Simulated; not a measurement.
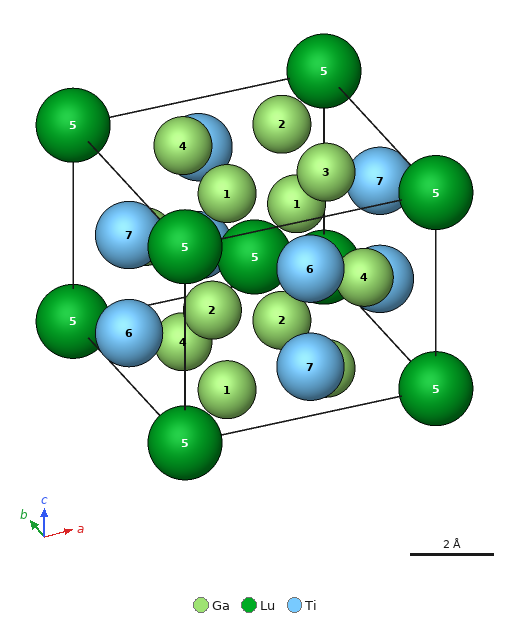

Figure 1. The input geometry (spheres-only view of the cell 2 times as large as that of the calculation, set on its symmetry axes, seen at an oblique angle; atoms are numbered from 1 in the order of the input). An atom can appear more than once, as a periodic image.

**Single-point calculation, with input and output: LuTi2Ga4**

LuTi2Ga4 (I4/mmm, 7 atoms in the cell), computed with DFT PBEsol, scalar-relativistic, plane waves, PAW, no spin polarisation.

The structure derives from a Materials Project entry. Figures and captions count atoms from 1; the log counts them from 0 in places.

Log
```
Engine: dft, aarch64-unknown-linux-gnu
Pseudopotentials: kind: paw
Pseudopotential: Ga, paw, valence charge 13, recommended cutoff 420 eV (normal), Ga.paw
Pseudopotential: Lu, paw, valence charge 25, recommended cutoff 420 eV (normal), Lu.paw
Pseudopotential: Ti, paw, valence charge 12, recommended cutoff 420 eV (normal), Ti.paw
Functional definition: PBEsol
  exchange = pbesol_x
  correlation = pbesol_c
Crystal: 7 atoms, lattice volume = 121.171 Å³
Basis set: ecut = 420 eV, 2369 PW (Γ), exchange–correlation on 80×80×80 points (8 copies of the dense FFT grid, shifted against one another)
Bands: 61, of which v1, the nominal top of the filled ones, is band 51 counted from 1 (50 counted from 0)
Symmetry: 16 space group operations
Space group: I4/mmm (ITA 139), of the structure as read, at distance tolerance 4.9e-5 Å
k-points: 13 of 64
Non-local potential: Ga, projectors of the file, l = 0: 2, l = 1: 2, l = 2: 3, l = 3: 1
Non-local potential: Lu, projectors of the file, l = 0: 3, l = 1: 2, l = 2: 2, l = 3: 3
Non-local potential: Ti, projectors of the file, l = 0: 3, l = 1: 2, l = 2: 3, l = 3: 1
PAW form: soft (Blöchl's): semilocal exchange-correlation on the pseudo side does not see the compensation charge
PAW frozen core: Ga, regenerated for the run's functional, and the local potential with it (the file was generated under x = pbe(κ = 0.804, μ = 0.2195149727645171), c = pbe(β = 0.06672455060314922))
PAW frozen core: Lu, regenerated for the run's functional, and the local potential with it (the file was generated under x = pbe(κ = 0.804, μ = 0.2195149727645171), c = pbe(β = 0.06672455060314922))
PAW frozen core: Ti, regenerated for the run's functional, and the local potential with it (the file was generated under x = pbe(κ = 0.804, μ = 0.2195149727645171), c = pbe(β = 0.06672455060314922))
PAW one-centre angular grid: Ga, 590 points (default); XC on 64 Gauss nodes
PAW one-centre angular grid: Lu, 590 points (default); XC on 64 Gauss nodes
PAW one-centre angular grid: Ti, 590 points (default); XC on 64 Gauss nodes
Initial density: superposition of atomic densities (neutral atoms: chi_scale 0, normalization atom), corrected by the library's trained network
Initial wavefunctions: pseudopotential atomic-orbital guess
Functional: x = pbesol(κ = 0.804, μ = 0.12345679012345678), c = pbesol(β = 0.046)
SCF iter   1: F=—  HF=-34536.059466 eV  |F-HF|=—  |Δ(HF+E_count)|=         —  Δρ=6.43e-3  dr2=6.41e-2  ethr=1.77e-3  ⟨swp⟩=7.0  Hψ=3647  notcnv=0
preconditioner: auto → Kerker (q_TF=auto, 2.647 Å⁻¹)  [metal: Δε(μ)=0.024 eV  Ē_g=12.800 eV  σ=0.100 eV  W_gap=0.14  n_scr=34 (ndim 8)  ℏωp=30.7 eV  f_vac=0.000  D(μ)=5.75/eV (n_scr^D=46)]
SCF iter   2: F=—  HF=-34536.052167 eV  |F-HF|=—  |Δ(HF+E_count)|=   7.30e-3  Δρ=2.93e-3  dr2=1.52e-2  ethr=6.35e-5  ⟨swp⟩=2.5  Hψ=1547  notcnv=0  defer=5
SCF iter   3: F=—  HF=-34536.050795 eV  |F-HF|=—  |Δ(HF+E_count)|=   1.37e-3  Δρ=1.07e-3  dr2=1.01e-3  ethr=1.51e-5  ⟨swp⟩=2.1  Hψ=1168  notcnv=0  defer=5
SCF iter   4: F=—  HF=-34536.050312 eV  |F-HF|=—  |Δ(HF+E_count)|=   4.83e-4  Δρ=4.62e-4  dr2=2.88e-4  ethr=1.00e-6  ⟨swp⟩=3.0  Hψ=1614  notcnv=0  defer=5
SCF iter   5: F=—  HF=-34536.050243 eV  |F-HF|=—  |Δ(HF+E_count)|=   6.92e-5  Δρ=2.53e-4  dr2=7.21e-5  ethr=2.85e-7  ⟨swp⟩=2.8  Hψ=1515  notcnv=0  defer=5
SCF iter   6: F=—  HF=-34536.050245 eV  |F-HF|=—  |Δ(HF+E_count)|=   1.64e-6  Δρ=9.62e-5  dr2=1.50e-5  ethr=7.14e-8  ⟨swp⟩=2.3  Hψ=1381  notcnv=0  defer=5
SCF iter   7: F=—  HF=-34536.050242 eV  |F-HF|=—  |Δ(HF+E_count)|=   2.31e-6  Δρ=2.50e-5  dr2=6.05e-7  ethr=1.48e-8  ⟨swp⟩=2.0  Hψ=1389  notcnv=0  defer=5
SCF iter   8: F=-34536.050242 eV  HF=-34536.050242 eV  |F-HF|=2.77e-9  |Δ(HF+E_count)|=   1.16e-7  Δρ=5.20e-6  dr2=2.63e-8  ethr=9.90e-11  ⟨swp⟩=12.0  Hψ=5055  notcnv=0
SCF 1 converged in 8 iterations: F = -34536.050242 eV  dr2 = 2.63e-8
  greatest PAW one-centre occupation: 0.999 electrons in one spin orbital (limit 2), on the Ti atom at site 6 (counted from 0), in its partial waves of l = 0
SCF converged after 8 iterations
Free energy (F): -34536.050242 eV
Harris-Foulkes:  -34536.050242 eV  (|F-HF|=2.77e-9)
Internal energy: -34536.022188 eV  (E = F + TS)
E sigma→0 (E₀):  -34536.036215 eV
Entropy (-TS):   -0.028055 eV (-4.008 meV/atom)
Fermi energy:    13.174972 eV
--- Per-component energies (eV) ---
  E_band       = -281.724056
  E_kinetic    = 1432.582501
  E_local      = -14837.187601  (includes V_loc(G=0)·N_el)
  E_nonlocal   = 2295.381477
  E_hartree    = 6594.158092
  E_xc         = -689.875239
  E_vxc        = -740.513131  (∫ρ·V_xc dr)
  E_paw        = -17088.854745  (= ΣΔE_a)
  E_vpaw       = -1620.310398  (= ΣTr[D̂ρ^β])
  E_aug_tail   = -0.000228  (compensation charges beyond the density's cutoff)
  E_ewald      = -12247.149291
  E_core_change = 4.922848  (= ΣΔE_core)
  E_smearing   = -0.028055  (= −TS)
  E_closure    = 0.000000  (closes the sum)
  Σ components = -34536.050242   (vs F -34536.050242, Δ=0.00e0)
--- Forces (eV/Å), atoms counted from 1 ---
  atom   1  Ga    -0.03346052    -0.03346052     0.00000000
  atom   2  Ga     0.03346052     0.03346052     0.00000000
  atom   3  Ga     0.03346052    -0.03346052     0.00000000
  atom   4  Ga    -0.03346052     0.03346052     0.00000000
  atom   5  Lu     0.00000000     0.00000000     0.00000000
  atom   6  Ti    -0.00000000     0.00000000     0.00000000
  atom   7  Ti     0.00000000     0.00000000     0.00000000
  max |Σ_I F_I| component: 2.08e-17 eV/Å
--- Stress (GPa, compression-positive) ---
       -3.053403       0.000000       0.000000
        0.000000      -3.053403      -0.000000
       -0.000000       0.000000      -3.250336
  P = ⅓ Tr σ = -3.1190 GPa (-31.190 kbar)
--- Band table (eV; the first three rows and the last of 13) ---
  k-point 0: bands = ["-43.2594", "-43.1724", "-42.7629", "-19.8289", "-19.6983", "-19.6983", "-19.6194", "-19.6194", "-19.1866", "-13.5431", "-13.4337", "-13.4337", "-1.4884", "-1.4478", "-1.4333", "-1.4232", "-1.3776", "-1.3776", "-1.3670", "-1.3163", "-1.3163", "-1.2936", "-1.2748", "-1.2748", "-1.2576", "-1.2014", "-1.1967", "-1.1967", "-1.1625", "-1.1127", "-1.1127", "-1.0460", "3.0359", "7.2314", "8.1580", "8.1580", "8.4187", "8.4368", "8.4437", "8.4659", "8.4659", "8.7021", "8.7021", "10.5021", "10.8934", "10.8934", "11.6269", "11.6269", "11.7425", "12.3832", "12.9825", "13.0105", "14.4714", "14.4942", "15.6857", "15.7605", "15.7605", "15.8040", "15.8040", "16.7195", "16.9024"]
  k-point 1: bands = ["-43.2593", "-43.1724", "-42.7630", "-19.8295", "-19.7003", "-19.6980", "-19.6195", "-19.6190", "-19.1867", "-13.5431", "-13.4360", "-13.4338", "-1.4751", "-1.4403", "-1.4248", "-1.4034", "-1.3908", "-1.3732", "-1.3648", "-1.3336", "-1.3161", "-1.2863", "-1.2725", "-1.2641", "-1.2565", "-1.2145", "-1.1905", "-1.1868", "-1.1691", "-1.1277", "-1.1172", "-1.0594", "3.4757", "6.3230", "8.2246", "8.2839", "8.4169", "8.4315", "8.4451", "8.4565", "8.4691", "8.6014", "8.7869", "10.3624", "10.7849", "10.9842", "11.3134", "11.8539", "11.9026", "12.4412", "12.8288", "13.1331", "14.4429", "14.6919", "15.6473", "15.6799", "15.7359", "15.7728", "16.0080", "16.7740", "16.9632"]
  k-point 2: bands = ["-43.2593", "-43.1724", "-42.7630", "-19.8301", "-19.7023", "-19.6978", "-19.6196", "-19.6186", "-19.1867", "-13.5431", "-13.4383", "-13.4339", "-1.4615", "-1.4343", "-1.4265", "-1.3972", "-1.3731", "-1.3676", "-1.3610", "-1.3553", "-1.3176", "-1.2713", "-1.2704", "-1.2640", "-1.2232", "-1.2225", "-1.2148", "-1.1820", "-1.1818", "-1.1372", "-1.1209", "-1.0749", "4.4047", "5.0703", "8.2758", "8.4134", "8.4137", "8.4281", "8.4468", "8.4605", "8.4704", "8.4718", "8.9306", "9.9739", "10.9267", "11.0793", "11.2087", "11.2197", "12.2260", "12.4010", "12.8116", "13.3082", "14.3976", "15.0087", "15.6065", "15.7826", "16.2615", "16.3576", "16.5311", "16.9230", "17.0710"]
  k-point 12: bands = ["-43.2592", "-43.1724", "-42.7630", "-19.8310", "-19.7024", "-19.7024", "-19.6186", "-19.6186", "-19.1869", "-13.5438", "-13.4369", "-13.4369", "-1.4739", "-1.4422", "-1.4310", "-1.4310", "-1.3676", "-1.3676", "-1.3636", "-1.3046", "-1.2854", "-1.2594", "-1.2594", "-1.2396", "-1.2330", "-1.2330", "-1.2217", "-1.2217", "-1.2040", "-1.1475", "-1.0831", "-1.0594", "5.7457", "5.9932", "5.9932", "8.2207", "8.3971", "8.4126", "8.4126", "8.4151", "8.4458", "8.4826", "8.4826", "9.2622", "9.6246", "11.3806", "11.3806", "11.8780", "12.0246", "12.8450", "13.0604", "14.4357", "14.5425", "14.5425", "14.5995", "15.5902", "15.5902", "16.5450", "16.7813", "16.7813", "17.2253"]
```

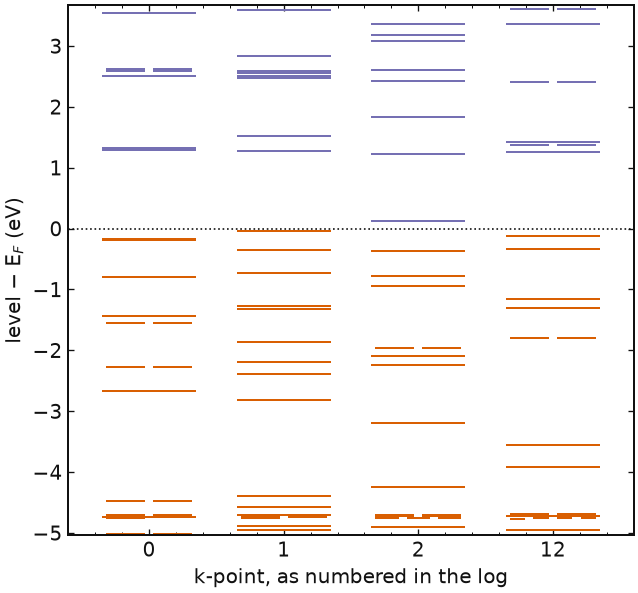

Figure 2. Kohn–Sham levels near the Fermi level (dotted) at the few k-points that the log prints; levels within 0.02 eV of each other stand side by side. The system is metallic on the full mesh.

This output came from the following input.

Input
```yaml
crystal:
  lattice:
    - [-3.33563503, 3.33563503, 2.72258201]
    - [3.33563503, -3.33563503, 2.72258201]
    - [3.33563503, 3.33563503, -2.72258201]
  atoms:
    - { symbol: Ga, position: [0.30277709, 0.30277709, 0.60555418] }
    - { symbol: Ga, position: [0.69722291, 0.69722291, 0.39444582] }
    - { symbol: Ga, position: [0.30277709, 0.69722291, 0.0] }
    - { symbol: Ga, position: [0.69722291, 0.30277709, 0.0] }
    - { symbol: Lu, position: [0.0, 0.0, 0.0] }
    - { symbol: Ti, position: [0.75, 0.25, 0.5] }
    - { symbol: Ti, position: [0.25, 0.75, 0.5] }
basis:
  ecutwfc: 420
kpoints:
  mp_grid: { grid: [4, 4, 4] }
hamiltonian:
  xc: pbesol
scf:
  occupations: { method: gaussian, width: 0.1 }
output:
  forces: true
  stress: true
  eigenvalues: true
```

Launched with:
```bash
dft run input.yaml --threads 8 --pin off --max-ram 14336MiB --backend cpu --events-out ev --progress --plain --runs-dir out
```

Summary

```csv
quantity,value
outcome,converged
space group (tolerance 0.01 Å),I4/mmm (139)
electrons treated,101
free energy,−34536.0502 eV
Fermi energy,13.175 eV
gap on the k-point mesh,none (metallic)
pressure,−3.12 GPa
largest force (length of the vector),0.047 eV/Å
hardware,"8 threads of Arm Neoverse V2, 24 GiB of memory available, shared host"
wall time,1.3 s (CPU time 8 s)
peak memory,0.72 GiB
```
